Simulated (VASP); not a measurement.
# The band structure of ZrO₂, by element

ZrO₂, cubic, space group Fm3̄m (No. 225); a = 5.070 Å. An r²SCAN calculation by VASP (7 × 7 × 7 k-points). The size of the dots shows how much of each state lies on each element, as shares of the weight projected on atoms.

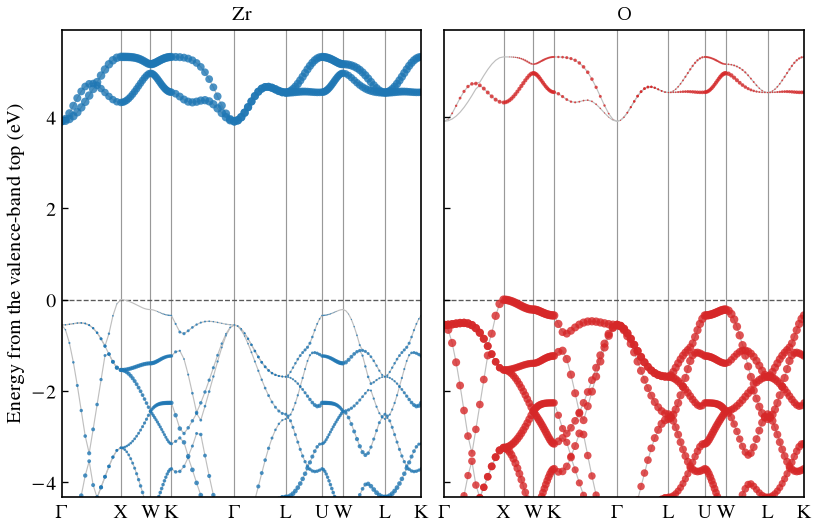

At the valence-band top, at X, nearly all of the weight lies on O. At the conduction-band bottom, at Γ, nearly all of the weight lies on Zr. Along this path the valence-band top lies at X and the conduction-band bottom at Γ. The gap between them is 3.91 eV and indirect; the smallest vertical gap is 4.32 eV, at X. Pure ZrO₂ takes this form only at high temperature.

Cost of the run (VASP, SCF and bands, r2SCAN, ZrO2, 3 atoms, k-mesh 7×7×7, cutoff 520 eV): 1.9 min of wall time on 4 MPI ranks of AMD EPYC 7R43 (Zen 3), shared host.
